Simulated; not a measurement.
**Geometry relaxation of Sn$_{15}$CO$_{32}$ (part 1 of 4)**

System: Sn$_{15}$CO$_{32}$ (defect cell, 48 atoms in the cell).
Method: DFT PBE, scalar-relativistic, plane waves, PAW, no spin polarisation.

The structure derives from a Materials Project entry. It belongs to a series of runs on one base structure; here: C_Sn, charge +0, atoms relaxed at the host's cell.

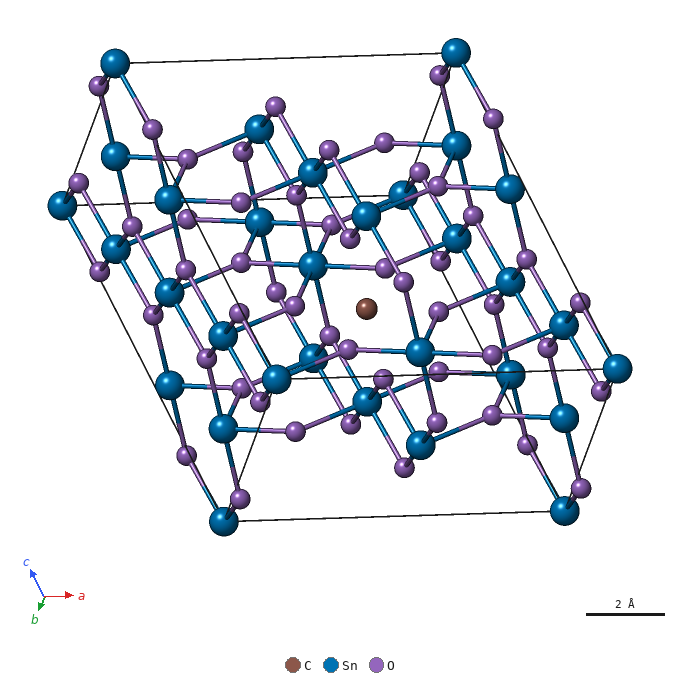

Figure 1. The structure as given in the input (ball-and-stick view of the cell of the calculation, seen at an oblique angle). An atom can appear more than once, as a periodic image.

### The input
```yaml
crystal:
  lattice:
    - [4.8271899931, 4.8271899931, -6.4763047095]
    - [-4.8271899931, 4.8271899931, 6.4763047095]
    - [4.8271899931, -4.8271899931, 6.4763047095]
  atoms:
    - { symbol: C, position: [0.5, 0.375, 0.375] }
    - { symbol: Sn, position: [0.5, 0.625, 0.625] }
    - { symbol: Sn, position: [0.5, 0.875, 0.875] }
    - { symbol: Sn, position: [0.5, 0.125, 0.125] }
    - { symbol: Sn, position: [0.0, 0.875, 0.375] }
    - { symbol: Sn, position: [0.0, 0.125, 0.625] }
    - { symbol: Sn, position: [0.0, 0.375, 0.875] }
    - { symbol: Sn, position: [0.0, 0.625, 0.125] }
    - { symbol: Sn, position: [0.0, 0.0, 0.0] }
    - { symbol: Sn, position: [0.0, 0.25, 0.25] }
    - { symbol: Sn, position: [0.0, 0.5, 0.5] }
    - { symbol: Sn, position: [0.0, 0.75, 0.75] }
    - { symbol: Sn, position: [0.5, 0.5, 0.0] }
    - { symbol: Sn, position: [0.5, 0.75, 0.25] }
    - { symbol: Sn, position: [0.5, 0.0, 0.5] }
    - { symbol: Sn, position: [0.5, 0.25, 0.75] }
    - { symbol: O, position: [0.5, 0.5282882602, 0.2217117398] }
    - { symbol: O, position: [0.5, 0.7782882602, 0.4717117398] }
    - { symbol: O, position: [0.5, 0.0282882602, 0.7217117398] }
    - { symbol: O, position: [0.5, 0.2782882602, 0.9717117398] }
    - { symbol: O, position: [1.0, 0.0282882602, 0.2217117398] }
    - { symbol: O, position: [1.0, 0.2782882602, 0.4717117398] }
    - { symbol: O, position: [1.0, 0.5282882602, 0.7217117398] }
    - { symbol: O, position: [1.0, 0.7782882602, 0.9717117398] }
    - { symbol: O, position: [0.5, 0.2217117398, 0.5282882602] }
    - { symbol: O, position: [0.5, 0.4717117398, 0.7782882602] }
    - { symbol: O, position: [0.5, 0.7217117398, 0.0282882602] }
    - { symbol: O, position: [0.5, 0.9717117398, 0.2782882602] }
    - { symbol: O, position: [1.0, 0.7217117398, 0.5282882602] }
    - { symbol: O, position: [1.0, 0.9717117398, 0.7782882602] }
    - { symbol: O, position: [1.0, 0.2217117398, 0.0282882602] }
    - { symbol: O, position: [1.0, 0.4717117398, 0.2782882602] }
    - { symbol: O, position: [0.3065765205, 0.1532882602, 0.1532882602] }
    - { symbol: O, position: [0.3065765205, 0.4032882602, 0.4032882602] }
    - { symbol: O, position: [0.3065765205, 0.6532882602, 0.6532882602] }
    - { symbol: O, position: [0.3065765205, 0.9032882602, 0.9032882602] }
    - { symbol: O, position: [0.8065765205, 0.6532882602, 0.1532882602] }
    - { symbol: O, position: [0.8065765205, 0.9032882602, 0.4032882602] }
    - { symbol: O, position: [0.8065765205, 0.1532882602, 0.6532882602] }
    - { symbol: O, position: [0.8065765205, 0.4032882602, 0.9032882602] }
    - { symbol: O, position: [0.6934234795, 0.3467117398, 0.3467117398] }
    - { symbol: O, position: [0.6934234795, 0.5967117398, 0.5967117398] }
    - { symbol: O, position: [0.6934234795, 0.8467117398, 0.8467117398] }
    - { symbol: O, position: [0.6934234795, 0.0967117398, 0.0967117398] }
    - { symbol: O, position: [0.1934234795, 0.8467117398, 0.3467117398] }
    - { symbol: O, position: [0.1934234795, 0.0967117398, 0.5967117398] }
    - { symbol: O, position: [0.1934234795, 0.3467117398, 0.8467117398] }
    - { symbol: O, position: [0.1934234795, 0.5967117398, 0.0967117398] }
  host:
    lattice:
      - [4.8271899931, 0.0, 0.0]
      - [0.0, 4.8271899931, 0.0]
      - [0.0, 0.0, 3.2381523548]
    atoms:
      - { symbol: Sn, position: [0.5, 0.5, 0.5] }
      - { symbol: Sn, position: [0.0, 0.0, 0.0] }
      - { symbol: O, position: [0.1934234795, 0.8065765205, 0.5] }
      - { symbol: O, position: [0.8065765205, 0.1934234795, 0.5] }
      - { symbol: O, position: [0.3065765205, 0.3065765205, 0.0] }
      - { symbol: O, position: [0.6934234795, 0.6934234795, 0.0] }
basis:
  ecutwfc: 420
  xc_grid: 2
kpoints:
  mp_grid: { grid: [2, 2, 2], shift: [0.5, 0.5, 0.5] }
hamiltonian:
  xc: pbe
scf:
  occupations: { method: gaussian, width: 0.02 }
output:
  forces: true
  stress: false
  eigenvalues: true
  charged_corrections: { defect_position: [0.5, 0.375, 0.375] }
  write_density: true
  write_potential: true
  elf: true
  volumetric_format: npy
relax:
  adjacent_minimum: "off"
  f_tol: 0.03
  max_steps: 40
```

Run on 8 threads of Arm Neoverse V1, 24 GiB of memory available, shared host.

Run as:
```bash
dft run input.yaml --threads 8 --pin off --max-ram 16384MiB --backend cpu --events-out ev --progress --plain --runs-dir out
```

### What the program printed
```
Engine: dft, aarch64-unknown-linux-gnu
Pseudopotentials: kind: paw
Pseudopotential: C, paw, valence charge 4, recommended cutoff 420 eV (normal), C.paw
Pseudopotential: Sn, paw, valence charge 14, recommended cutoff 420 eV (normal), Sn.paw
Pseudopotential: O, paw, valence charge 6, recommended cutoff 420 eV (normal), O.paw
Functional definition: PBE
  parameter kappa = 0.804
  parameter beta = 0.06672455060314922
  exchange = pbe_x(kappa = kappa, mu = beta*pi^2/3)
  correlation = pbe_c(beta = beta)
Crystal: 48 atoms, lattice volume = 603.637 Å³
Basis set: ecut = 420 eV, 11809 PW (Γ), exchange–correlation on 128×128×128 points (8 copies of the dense FFT grid, shifted against one another)
Bands: 251, of which v1, the nominal top of the filled ones, is band 203 counted from 1 (202 counted from 0)
Symmetry: 8 space group operations
Space group: Fmmm (ITA 69), of the structure as read, at distance tolerance 8.5e-5 Å
k-points: 3 of 8
Non-local potential: C, projectors of the file, l = 0: 2, l = 1: 2, l = 2: 1
Non-local potential: Sn, projectors of the file, l = 0: 2, l = 1: 2, l = 2: 2, l = 3: 2
Non-local potential: O, projectors of the file, l = 0: 2, l = 1: 2, l = 2: 1
PAW form: soft (Blöchl's): semilocal exchange-correlation on the pseudo side does not see the compensation charge
PAW one-centre angular grid: C, 110 points (default); XC on 64 Gauss nodes
PAW one-centre angular grid: Sn, 590 points (default); XC on 64 Gauss nodes
PAW one-centre angular grid: O, 110 points (default); XC on 64 Gauss nodes
Initial density: superposition of atomic densities (neutral atoms: chi_scale 0, normalization atom), corrected by the library's trained network
Initial wavefunctions: pseudopotential atomic-orbital guess
Functional: x = pbe(κ = 0.804, μ = 0.2195149727645171), c = pbe(β = 0.06672455060314922)
SCF iter   1: F=—  HF=-108758.161950 eV  |F-HF|=—  |Δ(HF+E_count)|=         —  Δρ=1.02e-2  dr2=1.05e0  ethr=1.77e-3  ⟨swp⟩=5.0  Hψ=2763  notcnv=0  defer=63
preconditioner: auto → Resta (q_TF=auto, 2.554 Å⁻¹)  ε∞=3.7  [insulator: Δε(μ)=0.247 eV  Ē_g=18.617 eV  σ=0.020 eV  W_gap=1.00  n_scr=168 (ndim 8)  ℏωp=30.5 eV  f_vac=0.039  D(μ)=0.00/eV (n_scr^D=0)  ε∞_Penn≈3.7]
SCF iter   2: F=—  HF=-108757.966484 eV  |F-HF|=—  |Δ(HF+E_count)|=   1.95e-1  Δρ=5.62e-3  dr2=9.44e-2  ethr=2.59e-4  ⟨swp⟩=2.0  Hψ=1173  notcnv=0  defer=126
preconditioner: auto → LDOS  [insulator: Δε(μ)=0.034 eV  Ē_g=18.579 eV  σ=0.020 eV  W_gap=0.77  n_scr=168 (ndim 8)  ℏωp=30.5 eV  f_vac=0.038  D(μ)=13.77/eV (n_scr^D=72)  ε∞_Penn≈3.7  β→1.0]
SCF iter   3: F=—  HF=-108757.944868 eV  |F-HF|=—  |Δ(HF+E_count)|=   2.16e-2  Δρ=1.67e-3  dr2=1.51e-2  ethr=2.32e-5  ⟨swp⟩=2.0  Hψ=1022  notcnv=0  defer=126
SCF iter   4: F=—  HF=-108757.943988 eV  |F-HF|=—  |Δ(HF+E_count)|=   8.80e-4  Δρ=8.94e-4  dr2=5.25e-3  ethr=3.71e-6  ⟨swp⟩=2.0  Hψ=1080  notcnv=0  defer=126
SCF iter   5: F=—  HF=-108757.943448 eV  |F-HF|=—  |Δ(HF+E_count)|=   5.40e-4  Δρ=4.61e-4  dr2=1.60e-3  ethr=1.29e-6  ⟨swp⟩=2.7  Hψ=1083  notcnv=0  defer=126
SCF iter   6: F=—  HF=-108757.943344 eV  |F-HF|=—  |Δ(HF+E_count)|=   1.04e-4  Δρ=3.42e-4  dr2=9.85e-4  ethr=3.95e-7  ⟨swp⟩=1.0  Hψ=670  notcnv=0  defer=126
SCF iter   7: F=—  HF=-108757.943237 eV  |F-HF|=—  |Δ(HF+E_count)|=   1.07e-4  Δρ=1.55e-4  dr2=1.91e-4  ethr=2.43e-7  ⟨swp⟩=1.3  Hψ=687  notcnv=0  defer=126
SCF iter   8: F=—  HF=-108757.943219 eV  |F-HF|=—  |Δ(HF+E_count)|=   1.78e-5  Δρ=1.22e-4  dr2=1.13e-4  ethr=4.70e-8  ⟨swp⟩=2.0  Hψ=859  notcnv=0  defer=126
SCF iter   9: F=-108757.943195 eV  HF=-108757.943208 eV  |F-HF|=1.35e-5  |Δ(HF+E_count)|=   1.06e-5  Δρ=4.71e-5  dr2=1.56e-5  ethr=5.54e-9  ⟨swp⟩=18.7  Hψ=7215  notcnv=0
SCF 1 converged in 9 iterations: F = -108757.943195 eV  dr2 = 1.56e-5
  greatest PAW one-centre occupation: 0.996 electrons in one spin orbital (limit 2), on the Sn atom at site 4 (counted from 0), in its partial waves of l = 2
relax step   1: F+E_penalty+E_count = -108757.94319496 eV  Δ(F+E_penalty+E_count) = +0.000e0 eV  max|allowed force component| = 1.050e0 eV/Å  Δτ_max = 0.0000 Å  (9 SCF iters, dr2 threshold 2.25e-5 eV, accepted)
Initial density: handed on by an earlier stage of this run
Initial wavefunctions: those handed on with the density
iter 1 solved again at ethr=1.31e-4 eV; its pass at ethr=3.10e-3 eV (dr2=5.33e-1 eV) is discarded
SCF iter   1: F=—  HF=-108759.114302 eV  |F-HF|=—  |Δ(HF+E_count)|=         —  Δρ=1.72e-2  dr2=5.34e-1  ethr=1.31e-4  ⟨swp⟩=1.7  Hψ=2498  notcnv=0  defer=128
preconditioner: auto → Resta (q_TF=auto, 2.554 Å⁻¹)  ε∞=3.7  [insulator: Δε(μ)=0.619 eV  Ē_g=18.561 eV  σ=0.020 eV  W_gap=1.00  n_scr=168 (ndim 8)  ℏωp=30.5 eV  f_vac=0.036  D(μ)=0.00/eV (n_scr^D=0)  ε∞_Penn≈3.7]
SCF iter   2: F=—  HF=-108759.015805 eV  |F-HF|=—  |Δ(HF+E_count)|=   9.85e-2  Δρ=8.47e-3  dr2=1.20e-1  ethr=1.31e-4  ⟨swp⟩=3.0  Hψ=1239  notcnv=0  defer=128
SCF iter   3: F=—  HF=-108759.013935 eV  |F-HF|=—  |Δ(HF+E_count)|=   1.87e-3  Δρ=2.88e-3  dr2=4.25e-2  ethr=2.96e-5  ⟨swp⟩=2.3  Hψ=1237  notcnv=0  defer=130
SCF iter   4: F=—  HF=-108759.009292 eV  |F-HF|=—  |Δ(HF+E_count)|=   4.64e-3  Δρ=9.30e-4  dr2=5.42e-3  ethr=1.05e-5  ⟨swp⟩=2.0  Hψ=1095  notcnv=0  defer=130
SCF iter   5: F=—  HF=-108759.009295 eV  |F-HF|=—  |Δ(HF+E_count)|=   3.14e-6  Δρ=5.54e-4  dr2=2.01e-3  ethr=1.34e-6  ⟨swp⟩=2.3  Hψ=1140  notcnv=0  defer=126
SCF iter   6: F=—  HF=-108759.009099 eV  |F-HF|=—  |Δ(HF+E_count)|=   1.96e-4  Δρ=2.00e-4  dr2=1.77e-4  ethr=4.95e-7  ⟨swp⟩=2.0  Hψ=952  notcnv=0  defer=126
SCF iter   7: F=-108759.009130 eV  HF=-108759.009130 eV  |F-HF|=7.14e-8  |Δ(HF+E_count)|=   3.10e-5  Δρ=8.05e-5  dr2=3.07e-5  ethr=1.70e-8  ⟨swp⟩=17.7  Hψ=7336  notcnv=0
SCF 2 converged in 7 iterations: F = -108759.009130 eV  dr2 = 3.07e-5
[... from here on the iterations of each SCF are left out, up to the last one ...]
relax step   2: F+E_penalty+E_count = -108759.00913016 eV  Δ(F+E_penalty+E_count) = -1.066e0 eV  max|allowed force component| = 7.423e-1 eV/Å  Δτ_max = 0.1516 Å  (7 SCF iters, dr2 threshold 6.90e-5 eV, accepted)
preconditioner: auto → Resta (q_TF=auto, 2.554 Å⁻¹)  ε∞=3.7  [insulator: Δε(μ)=1.006 eV  Ē_g=18.570 eV  σ=0.020 eV  W_gap=1.00  n_scr=168 (ndim 8)  ℏωp=30.5 eV  f_vac=0.036  D(μ)=0.00/eV (n_scr^D=0)  ε∞_Penn≈3.7]
SCF 3 converged in 7 iterations: F = -108759.463343 eV  dr2 = 2.02e-5
relax step   3: F+E_penalty+E_count = -108759.46334251 eV  Δ(F+E_penalty+E_count) = -4.542e-1 eV  max|allowed force component| = 4.988e-1 eV/Å  Δτ_max = 0.1952 Å  (7 SCF iters, dr2 threshold 3.44e-5 eV, accepted)
preconditioner: auto → Resta (q_TF=auto, 2.554 Å⁻¹)  ε∞=3.7  [insulator: Δε(μ)=0.900 eV  Ē_g=18.553 eV  σ=0.020 eV  W_gap=1.00  n_scr=168 (ndim 8)  ℏωp=30.5 eV  f_vac=0.035  D(μ)=0.00/eV (n_scr^D=0)  ε∞_Penn≈3.7]
SCF 4 converged in 6 iterations: F = -108759.566294 eV  dr2 = 8.12e-6
relax step   4: F+E_penalty+E_count = -108759.56629430 eV  Δ(F+E_penalty+E_count) = -1.030e-1 eV  max|allowed force component| = 1.535e-1 eV/Å  Δτ_max = 0.0407 Å  (6 SCF iters, dr2 threshold 1.00e-4 eV, accepted)
preconditioner: auto → Resta (q_TF=auto, 2.554 Å⁻¹)  ε∞=3.7  [insulator: Δε(μ)=0.924 eV  Ē_g=18.552 eV  σ=0.020 eV  W_gap=1.00  n_scr=168 (ndim 8)  ℏωp=30.5 eV  f_vac=0.035  D(μ)=0.00/eV (n_scr^D=0)  ε∞_Penn≈3.7]
SCF 5 converged in 6 iterations: F = -108759.574804 eV  dr2 = 7.50e-7
relax step   5: F+E_penalty+E_count = -108759.57480440 eV  Δ(F+E_penalty+E_count) = -8.510e-3 eV  max|allowed force component| = 9.581e-2 eV/Å  Δτ_max = 0.0168 Å  (6 SCF iters, dr2 threshold 2.23e-6 eV, accepted)
preconditioner: auto → Resta (q_TF=auto, 2.554 Å⁻¹)  ε∞=3.7  [insulator: Δε(μ)=0.938 eV  Ē_g=18.554 eV  σ=0.020 eV  W_gap=1.00  n_scr=168 (ndim 8)  ℏωp=30.5 eV  f_vac=0.035  D(μ)=0.00/eV (n_scr^D=0)  ε∞_Penn≈3.7]
SCF 6 converged in 7 iterations: F = -108759.578728 eV  dr2 = 7.90e-8
relax step   6: F+E_penalty+E_count = -108759.57872802 eV  Δ(F+E_penalty+E_count) = -3.924e-3 eV  max|allowed force component| = 9.284e-2 eV/Å  Δτ_max = 0.0123 Å  (7 SCF iters, accepted)
preconditioner: auto → Resta (q_TF=auto, 2.554 Å⁻¹)  ε∞=3.7  [insulator: Δε(μ)=1.271 eV  Ē_g=18.616 eV  σ=0.020 eV  W_gap=1.00  n_scr=168 (ndim 8)  ℏωp=30.5 eV  f_vac=0.036  D(μ)=0.00/eV (n_scr^D=0)  ε∞_Penn≈3.7]
SCF 7 converged in 8 iterations: F = -108759.617060 eV  dr2 = 3.01e-6
relax step   7: F+E_penalty+E_count = -108759.61706043 eV  Δ(F+E_penalty+E_count) = -3.833e-2 eV  max|allowed force component| = 2.737e-1 eV/Å  Δτ_max = 0.1947 Å  (8 SCF iters, dr2 threshold 3.36e-6 eV, accepted)
preconditioner: auto → Resta (q_TF=auto, 2.554 Å⁻¹)  ε∞=3.7  [insulator: Δε(μ)=1.049 eV  Ē_g=18.600 eV  σ=0.020 eV  W_gap=1.00  n_scr=168 (ndim 8)  ℏωp=30.5 eV  f_vac=0.036  D(μ)=0.00/eV (n_scr^D=0)  ε∞_Penn≈3.7]
SCF 8 converged in 5 iterations: F = -108759.649342 eV  dr2 = 3.43e-5
relax step   8: F+E_penalty+E_count = -108759.64934241 eV  Δ(F+E_penalty+E_count) = -3.228e-2 eV  max|allowed force component| = 1.024e-1 eV/Å  Δτ_max = 0.0150 Å  (5 SCF iters, dr2 threshold 7.04e-5 eV, accepted)
preconditioner: auto → Resta (q_TF=auto, 2.554 Å⁻¹)  ε∞=3.7  [insulator: Δε(μ)=1.136 eV  Ē_g=18.617 eV  σ=0.020 eV  W_gap=1.00  n_scr=168 (ndim 8)  ℏωp=30.5 eV  f_vac=0.037  D(μ)=0.00/eV (n_scr^D=0)  ε∞_Penn≈3.7]
SCF 9 converged in 7 iterations: F = -108759.660447 eV  dr2 = 6.51e-7
relax step   9: F+E_penalty+E_count = -108759.66044700 eV  Δ(F+E_penalty+E_count) = -1.110e-2 eV  max|allowed force component| = 4.851e-2 eV/Å  Δτ_max = 0.0465 Å  (7 SCF iters, dr2 threshold 1.47e-6 eV, accepted)
preconditioner: auto → Resta (q_TF=auto, 2.554 Å⁻¹)  ε∞=3.7  [insulator: Δε(μ)=1.091 eV  Ē_g=18.612 eV  σ=0.020 eV  W_gap=1.00  n_scr=168 (ndim 8)  ℏωp=30.5 eV  f_vac=0.037  D(μ)=0.00/eV (n_scr^D=0)  ε∞_Penn≈3.7]
SCF 10 converged in 7 iterations: F = -108759.661801 eV  dr2 = 2.39e-8
relax step  10: F+E_penalty+E_count = -108759.66180122 eV  Δ(F+E_penalty+E_count) = -1.354e-3 eV  max|allowed force component| = 3.169e-2 eV/Å  Δτ_max = 0.0078 Å  (7 SCF iters, accepted)
SCF iter   1: F=—  HF=-108759.661545 eV  |F-HF|=—  |Δ(HF+E_count)|=         —  Δρ=3.98e-4  dr2=3.88e-4  ethr=1.27e-6  ⟨swp⟩=2.0  Hψ=1293  notcnv=0  defer=126
preconditioner: auto → Resta (q_TF=auto, 2.554 Å⁻¹)  ε∞=3.7  [insulator: Δε(μ)=1.097 eV  Ē_g=18.614 eV  σ=0.020 eV  W_gap=1.00  n_scr=168 (ndim 8)  ℏωp=30.5 eV  f_vac=0.037  D(μ)=0.00/eV (n_scr^D=0)  ε∞_Penn≈3.7]
SCF iter   2: F=—  HF=-108759.661463 eV  |F-HF|=—  |Δ(HF+E_count)|=   8.13e-5  Δρ=1.90e-4  dr2=7.39e-5  ethr=9.55e-8  ⟨swp⟩=2.0  Hψ=1472  notcnv=0  defer=125
SCF iter   3: F=—  HF=-108759.662052 eV  |F-HF|=—  |Δ(HF+E_count)|=   5.89e-4  Δρ=8.33e-5  dr2=2.34e-5  ethr=1.82e-8  ⟨swp⟩=2.0  Hψ=1233  notcnv=0  defer=125
SCF iter   4: F=—  HF=-108759.662050 eV  |F-HF|=—  |Δ(HF+E_count)|=   1.80e-6  Δρ=2.04e-5  dr2=1.80e-6  ethr=5.77e-9  ⟨swp⟩=2.0  Hψ=1051  notcnv=0  defer=125
SCF iter   5: F=—  HF=-108759.662051 eV  |F-HF|=—  |Δ(HF+E_count)|=   2.02e-7  Δρ=1.01e-5  dr2=5.75e-7  ethr=4.43e-10  ⟨swp⟩=2.0  Hψ=1097  notcnv=0  defer=125
SCF iter   6: F=-108759.662050 eV  HF=-108759.662051 eV  |F-HF|=2.82e-8  |Δ(HF+E_count)|=   6.59e-8  Δρ=3.77e-6  dr2=7.00e-8  ethr=2.46e-11  ⟨swp⟩=13.0  Hψ=5614  notcnv=0
SCF 11 converged in 6 iterations: F = -108759.662050 eV  dr2 = 7.00e-8
relax step  11: F+E_penalty+E_count = -108759.66205048 eV  Δ(F+E_penalty+E_count) = -2.493e-4 eV  max|allowed force component| = 1.134e-2 eV/Å  Δτ_max = 0.0023 Å  (6 SCF iters, accepted)
```

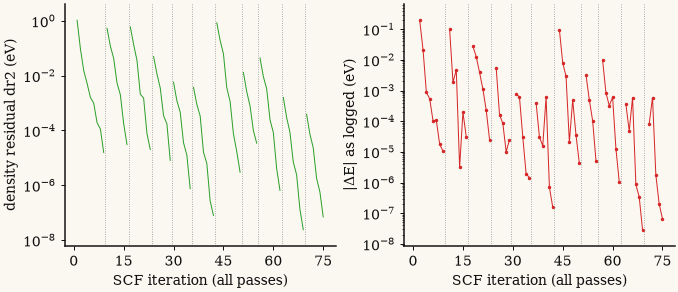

Figure 2. Convergence of the self-consistent field: density residual dr2 and size of the energy change against the SCF iteration. The dotted lines part the SCF passes of the relaxation: geometry steps, rejected trials and re-solves on a re-selected basis. The 11 passes take 5 to 9 iterations each, 75 in all.

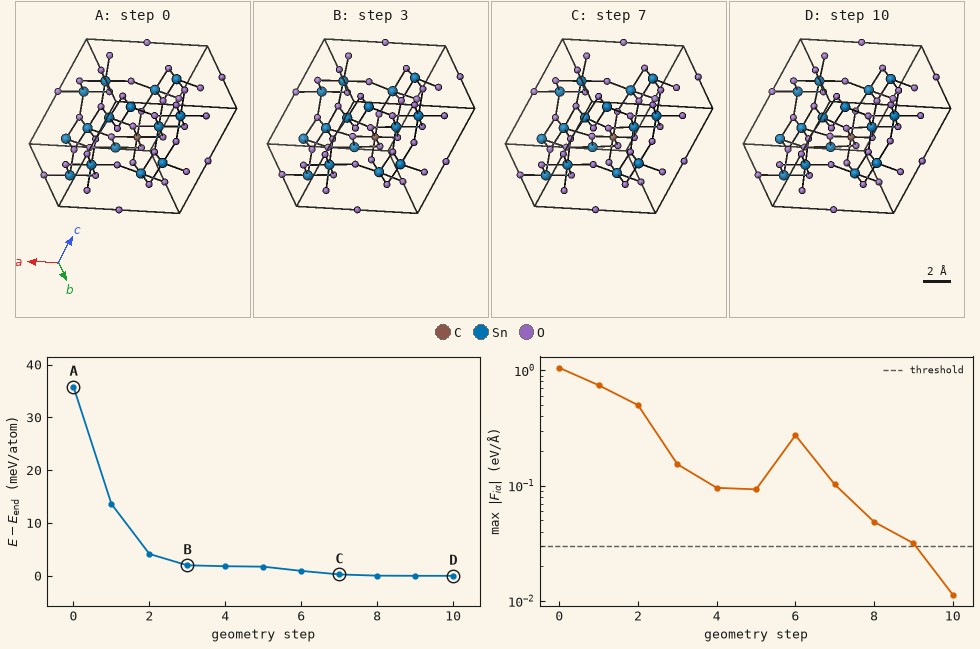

Figure 3. Frames of the relaxation (ball-and-stick view of the cell of the calculation (origin shifted), seen at an oblique angle) above the curves, on which the letters mark them (the first geometry is step 0 here and step 1 in the log).

The PBE relaxation behind this (48 atoms in its input) took 1.7 min (wall time) on 8 threads of Arm Neoverse V1. The machine was shared, so the time is rough. The program was a development build.
